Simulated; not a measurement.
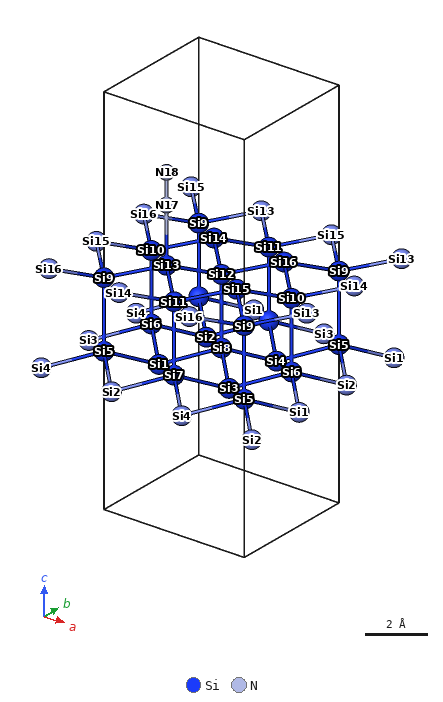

Fig. 1: The input geometry (ball-and-stick view of the cell of the calculation, with the vacuum cut short, seen slightly off an axis; neighbours outside the cell are drawn fainter; atoms are numbered from 1 in the order of the input). An atom can appear more than once, as a periodic image. Near neighbours in the periodic cell (some may lie outside the picture): Si has 3 Si at 2.31 to 2.35 Å; Si has 4 Si at 2.31 to 2.47 Å; Si has 1 N at 2.02 Å and 3 Si at 2.31 Å; N has 1 N at 1.10 Å and 1 Si at 2.02 Å; N has 1 N at 1.10 Å.

Run report: Si₈N, geometry relaxation (part 1 of 3)

The run: geometry relaxation of Si₈N (slab, 18 atoms in the cell). Method and program: DFT PBEsol, scalar-relativistic, plane waves, PAW, PAW set soft_1, no spin polarisation.

The structure derives from an entry of the Crystallography Open Database. The input holds or restrains some coordinates. Forces given for the steps count only the free coordinates. Figures and captions count atoms from 1; the log counts them from 0 in places.

Input file
```yaml
crystal:
  lattice:
    - [7.6832158184, 0.0, 0.0]
    - [-3.8416079092, 6.6538600815, 0.0]
    - [0.0, 0.0, 20.4999118087]
  atoms:
    - { symbol: Si, position: [0.1666666667, 0.3333333333, 0.1951227906] }
    - { symbol: Si, position: [0.1666666667, 0.8333333333, 0.1951227906] }
    - { symbol: Si, position: [0.6666666667, 0.3333333333, 0.1951227906] }
    - { symbol: Si, position: [0.6666666667, 0.8333333333, 0.1951227906] }
    - { symbol: Si, position: [0.0, 0.0, 0.2333749031] }
    - { symbol: Si, position: [0.0, 0.5, 0.2333749031] }
    - { symbol: Si, position: [0.5, 0.0, 0.2333749031] }
    - { symbol: Si, position: [0.5, 0.5, 0.2333749031] }
    - { symbol: Si, position: [0.0, 0.0, 0.3538070464] }
    - { symbol: Si, position: [0.0, 0.5, 0.3538070464] }
    - { symbol: Si, position: [0.5, 0.0, 0.3538070464] }
    - { symbol: Si, position: [0.5, 0.5, 0.3538070464] }
    - { symbol: Si, position: [0.3333333333, 0.1666666667, 0.3853632095] }
    - { symbol: Si, position: [0.3333333333, 0.6666666667, 0.3853632095] }
    - { symbol: Si, position: [0.8333333333, 0.1666666667, 0.3853632095] }
    - { symbol: Si, position: [0.8333333333, 0.6666666667, 0.3853632095] }
    - { symbol: "N", position: [0.3333333333, 0.1666666667, 0.4839002188] }
    - { symbol: "N", position: [0.3333333333, 0.1666666667, 0.5375589862] }
basis:
  ecutwfc: 420
kpoints:
  mp_grid: { grid: [6, 6, 1] }
hamiltonian:
  xc: pbesol
  pseudopotentials: { kind: paw, paw: { folder: soft_1 } }
scf:
  occupations: { method: gaussian, width: 0.05 }
output:
  forces: true
  eigenvalues: true
relax:
  adjacent_minimum: "off"
  f_tol: 0.025
  max_steps: 30
  constraints: [{ sites: [0, 1, 2, 3, 4, 5, 6, 7] }, { sites: [16, 17], fix: xy }]
efield:
  axis: 3
  dipole_correction: true
  ramp_width: 0.04
```

Command:
```bash
dft run input.yaml --threads 1 --pin off --max-ram 3072MiB --backend cpu --events-out ev --progress --plain --runs-dir out
```

What the program printed
```
Warning: [file] the record states the generating functional pbe (its physics header spells it `PBE`), which answers neither for hamiltonian.xc's functional nor for the pbesol family's — results may be inconsistent (PPs are generated against a specific XC)
Warning: [file] the record states the generating functional pbe (its physics header spells it `PBE`), which answers neither for hamiltonian.xc's functional nor for the pbesol family's — results may be inconsistent (PPs are generated against a specific XC)
Engine: dft, aarch64-unknown-linux-gnu
Pseudopotentials: kind: paw
Pseudopotential: Si, paw, valence charge 4, recommended cutoff 420 eV (normal), [file]
Pseudopotential: N, paw, valence charge 5, recommended cutoff 420 eV (normal), [file]
Functional definition: PBEsol
  exchange = pbesol_x
  correlation = pbesol_c
Crystal: 18 atoms, lattice volume = 1048.018 Å³
Basis set: ecut = 420 eV, 20391 PW (Γ), exchange–correlation on 108×108×288 points (8 copies of the dense FFT grid, shifted against one another)
Bands: 55, of which v1, the nominal top of the filled ones, is band 37 counted from 1 (36 counted from 0)
Symmetry: 6 space group operations
Space group: P3m1 (ITA 156), of the structure as read, at distance tolerance 1.0e-4 Å
k-points: 7 of 36 (time reversal used)
Non-local potential: Si, projectors of the file, l = 0: 2, l = 1: 2, l = 2: 1
Non-local potential: N, projectors of the file, l = 0: 2, l = 1: 2, l = 2: 1
PAW form: soft (Blöchl's): semilocal exchange-correlation on the pseudo side does not see the compensation charge
PAW frozen core: Si, regenerated for the run's functional, and the local potential with it (the file was generated under x = pbe(κ = 0.804, μ = 0.2195149727645171), c = pbe(β = 0.06672455060314922))
PAW frozen core: N, regenerated for the run's functional, and the local potential with it (the file was generated under x = pbe(κ = 0.804, μ = 0.2195149727645171), c = pbe(β = 0.06672455060314922))
PAW one-centre angular grid: Si, 110 points (default); XC on 64 Gauss nodes
PAW one-centre angular grid: N, 110 points (default); XC on 64 Gauss nodes
Initial density: superposition of atomic densities (neutral atoms: chi_scale 0, normalization atom)
Initial wavefunctions: pseudopotential atomic-orbital guess
Functional: x = pbesol(κ = 0.804, μ = 0.12345679012345678), c = pbesol(β = 0.046)
SCF iter   1: F=—  HF=-10694.894147 eV  |F-HF|=—  |Δ(HF+E_count)|=         —  Δρ=2.98e-2  dr2=1.28e1  ethr=3.10e-3  p=0.000 e·Å  D=2.58e-7 V/Å  ΔV_dip=-0.00 eV  dr2_dipole=1.40e0  V_vac-E_F(+/−)=6.17/6.17 eV  ⟨swp⟩=10.1  Hψ=2464  notcnv=0  defer=8
efield: sawtooth ramp at fractional position 0.8463 (placed from the atoms, in the widest stretch of the axis that holds none; the zero of the levels goes with the place), width 0.0400; the density the first Hamiltonian is built on has a dipole p = 0.000 e·Å; the dipole correction subtracts the counter field D = 2.58e-7 V/Å, which shifts the + side's vacuum level by -0.00 eV against the − side's; the planar-averaged density in the ramp window peaks in size at 4.0e-7 e/Å³
preconditioner: auto → LDOS  [insulator: Δε(μ)=0.138 eV  Ē_g=7.754 eV  σ=0.050 eV  W_gap=0.94  n_scr=94 (ndim 8)  ℏωp=9.7 eV  f_vac=0.549  D(μ)=0.97/eV (n_scr^D=2)  ε∞_Penn≈2.6  β→1.0]
SCF iter   2: F=—  HF=-10693.963010 eV  |F-HF|=—  |Δ(HF+E_count)|=   9.31e-1  Δρ=3.00e-2  dr2=7.79e1  ethr=3.10e-3  p=0.755 e·Å  D=1.30e-1 V/Å  ΔV_dip=-2.67 eV  dr2_dipole=3.26e1  V_vac-E_F(+/−)=2.84/5.51 eV  ⟨swp⟩=5.0  Hψ=990  notcnv=0  defer=75  recentre
SCF iter   3: F=—  HF=-10692.027484 eV  |F-HF|=—  |Δ(HF+E_count)|=    1.94e0  Δρ=1.01e-2  dr2=4.23e0  ethr=3.10e-3  p=0.037 e·Å  D=6.36e-3 V/Å  ΔV_dip=-0.13 eV  dr2_dipole=1.52e0  V_vac-E_F(+/−)=5.18/5.31 eV  ⟨swp⟩=4.4  Hψ=850  notcnv=0  defer=75
SCF iter   4: F=—  HF=-10691.994766 eV  |F-HF|=—  |Δ(HF+E_count)|=   3.27e-2  Δρ=6.85e-3  dr2=1.56e0  ethr=3.10e-3  p=0.051 e·Å  D=8.81e-3 V/Å  ΔV_dip=-0.18 eV  dr2_dipole=1.86e-1  V_vac-E_F(+/−)=4.94/5.12 eV  ⟨swp⟩=2.7  Hψ=787  notcnv=0  defer=86
SCF iter   5: F=—  HF=-10691.691845 eV  |F-HF|=—  |Δ(HF+E_count)|=   3.03e-1  Δρ=3.54e-3  dr2=6.74e-1  ethr=2.10e-3  p=0.123 e·Å  D=2.13e-2 V/Å  ΔV_dip=-0.44 eV  dr2_dipole=2.17e-1  V_vac-E_F(+/−)=4.63/5.07 eV  ⟨swp⟩=2.9  Hψ=511  notcnv=0  defer=75
SCF iter   6: F=—  HF=-10691.628599 eV  |F-HF|=—  |Δ(HF+E_count)|=   6.32e-2  Δρ=3.11e-3  dr2=3.68e-1  ethr=9.10e-4  p=0.165 e·Å  D=2.85e-2 V/Å  ΔV_dip=-0.58 eV  dr2_dipole=1.21e-1  V_vac-E_F(+/−)=4.46/5.04 eV  ⟨swp⟩=2.7  Hψ=599  notcnv=0  defer=75
SCF iter   7: F=—  HF=-10691.575654 eV  |F-HF|=—  |Δ(HF+E_count)|=   5.29e-2  Δρ=1.13e-3  dr2=5.56e-2  ethr=4.97e-4  p=0.238 e·Å  D=4.11e-2 V/Å  ΔV_dip=-0.84 eV  dr2_dipole=1.62e-2  V_vac-E_F(+/−)=4.18/5.03 eV  ⟨swp⟩=2.9  Hψ=515  notcnv=0  defer=75
SCF iter   8: F=—  HF=-10691.567704 eV  |F-HF|=—  |Δ(HF+E_count)|=   7.95e-3  Δρ=2.41e-4  dr2=2.46e-3  ethr=7.52e-5  p=0.269 e·Å  D=4.64e-2 V/Å  ΔV_dip=-0.95 eV  dr2_dipole=1.01e-4  V_vac-E_F(+/−)=4.07/5.02 eV  ⟨swp⟩=2.9  Hψ=741  notcnv=0  defer=76
SCF iter   9: F=—  HF=-10691.567336 eV  |F-HF|=—  |Δ(HF+E_count)|=   3.68e-4  Δρ=8.70e-5  dr2=5.92e-4  ethr=3.32e-6  p=0.268 e·Å  D=4.64e-2 V/Å  ΔV_dip=-0.95 eV  dr2_dipole=2.87e-4  V_vac-E_F(+/−)=4.06/5.01 eV  ⟨swp⟩=2.0  Hψ=471  notcnv=0  defer=76
SCF iter  10: F=—  HF=-10691.567331 eV  |F-HF|=—  |Δ(HF+E_count)|=   5.18e-6  Δρ=4.00e-5  dr2=5.25e-5  ethr=8.00e-7  p=0.263 e·Å  D=4.55e-2 V/Å  ΔV_dip=-0.93 eV  dr2_dipole=1.21e-5  V_vac-E_F(+/−)=4.07/5.01 eV  ⟨swp⟩=2.9  Hψ=566  notcnv=0  defer=76
SCF iter  11: F=-10691.567330 eV  HF=-10691.567335 eV  |F-HF|=4.75e-6  |Δ(HF+E_count)|=   4.06e-6  Δρ=1.13e-5  dr2=6.64e-6  ethr=2.11e-8  p=0.264 e·Å  D=4.55e-2 V/Å  ΔV_dip=-0.93 eV  dr2_dipole=6.55e-7  V_vac-E_F(+/−)=4.07/5.00 eV  ⟨swp⟩=21.9  Hψ=3391  notcnv=0
SCF 1 converged in 11 iterations: F = -10691.567330 eV  dr2 = 6.64e-6
  greatest PAW one-centre occupation: 0.858 electrons in one spin orbital (limit 2), on the N atom at site 17 (counted from 0), in its partial waves of l = 0
relax step   1: F+E_penalty+E_count = -10691.56733034 eV  Δ(F+E_penalty+E_count) = +0.000e0 eV  max|allowed force component| = 2.051e0 eV/Å  Δτ_max = 0.0000 Å  (11 SCF iters, dr2 threshold 1.56e-5 eV, accepted)
Initial density: handed on by an earlier stage of this run
Initial wavefunctions: those handed on with the density
iter 1 solved again at ethr=6.07e-4 eV; its pass at ethr=3.10e-3 eV (dr2=4.49e-1 eV) is discarded
SCF iter   1: F=—  HF=-10691.807424 eV  |F-HF|=—  |Δ(HF+E_count)|=         —  Δρ=1.10e-2  dr2=4.65e-1  ethr=6.07e-4  p=0.264 e·Å  D=4.55e-2 V/Å  ΔV_dip=-0.93 eV  dr2_dipole=5.16e-2  V_vac-E_F(+/−)=4.07/5.00 eV  ⟨swp⟩=1.4  Hψ=1553  notcnv=0  defer=79
efield: sawtooth ramp at fractional position 0.8463 (handed on by an earlier solve), width 0.0400; the density the first Hamiltonian is built on has a dipole p = 0.264 e·Å; the dipole correction subtracts the counter field D = 4.55e-2 V/Å, which shifts the + side's vacuum level by -0.93 eV against the − side's; the planar-averaged density in the ramp window peaks in size at 8.4e-7 e/Å³
preconditioner: auto → LDOS  [insulator: Δε(μ)=0.151 eV  Ē_g=7.511 eV  σ=0.050 eV  W_gap=0.56  n_scr=94 (ndim 8)  ℏωp=9.7 eV  f_vac=0.566  D(μ)=5.57/eV (n_scr^D=12)  ε∞_Penn≈2.7  β→1.0]
SCF iter   2: F=—  HF=-10691.810821 eV  |F-HF|=—  |Δ(HF+E_count)|=   3.40e-3  Δρ=4.85e-3  dr2=9.93e-1  ethr=6.07e-4  p=0.163 e·Å  D=2.82e-2 V/Å  ΔV_dip=-0.58 eV  dr2_dipole=2.70e-1  V_vac-E_F(+/−)=4.34/4.92 eV  ⟨swp⟩=3.0  Hψ=641  notcnv=0  defer=79  recentre
SCF iter   3: F=—  HF=-10691.737614 eV  |F-HF|=—  |Δ(HF+E_count)|=   7.32e-2  Δρ=2.52e-3  dr2=4.84e-2  ethr=6.07e-4  p=0.230 e·Å  D=3.98e-2 V/Å  ΔV_dip=-0.81 eV  dr2_dipole=1.22e-2  V_vac-E_F(+/−)=4.17/4.98 eV  ⟨swp⟩=3.0  Hψ=652  notcnv=0  defer=79
SCF iter   4: F=—  HF=-10691.733134 eV  |F-HF|=—  |Δ(HF+E_count)|=   4.48e-3  Δρ=2.65e-4  dr2=1.33e-3  ethr=6.55e-5  p=0.209 e·Å  D=3.62e-2 V/Å  ΔV_dip=-0.74 eV  dr2_dipole=9.74e-5  V_vac-E_F(+/−)=4.23/4.97 eV  ⟨swp⟩=2.0  Hψ=599  notcnv=0  defer=84
SCF iter   5: F=—  HF=-10691.732990 eV  |F-HF|=—  |Δ(HF+E_count)|=   1.45e-4  Δρ=7.12e-5  dr2=2.61e-4  ethr=1.80e-6  p=0.209 e·Å  D=3.60e-2 V/Å  ΔV_dip=-0.74 eV  dr2_dipole=5.55e-5  V_vac-E_F(+/−)=4.23/4.97 eV  ⟨swp⟩=2.0  Hψ=586  notcnv=0  defer=84
SCF iter   6: F=-10691.732965 eV  HF=-10691.732968 eV  |F-HF|=3.38e-6  |Δ(HF+E_count)|=   2.17e-5  Δρ=1.58e-5  dr2=6.41e-6  ethr=1.35e-7  p=0.208 e·Å  D=3.59e-2 V/Å  ΔV_dip=-0.74 eV  dr2_dipole=1.81e-6  V_vac-E_F(+/−)=4.23/4.97 eV  ⟨swp⟩=16.6  Hψ=2635  notcnv=0
SCF 2 converged in 6 iterations: F = -10691.732965 eV  dr2 = 6.41e-6
  greatest PAW one-centre occupation: 0.856 electrons in one spin orbital (limit 2), on the N atom at site 17 (counted from 0), in its partial waves of l = 0
relax step   2: F+E_penalty+E_count = -10691.73296454 eV  Δ(F+E_penalty+E_count) = -1.656e-1 eV  max|allowed force component| = 4.107e-1 eV/Å  Δτ_max = 0.1489 Å  (6 SCF iters, dr2 threshold 1.00e-4 eV, accepted)
iter 1 solved again at ethr=8.55e-4 eV; its pass at ethr=3.10e-3 eV (dr2=6.32e-1 eV) is discarded
```

Timing: the PBEsol relaxation behind this (18 atoms in its input) took 3.5 min of wall time on one thread of Arm Neoverse V2, with a peak memory of 1 GiB. The host was shared, so the time is rough. The program was a development build.
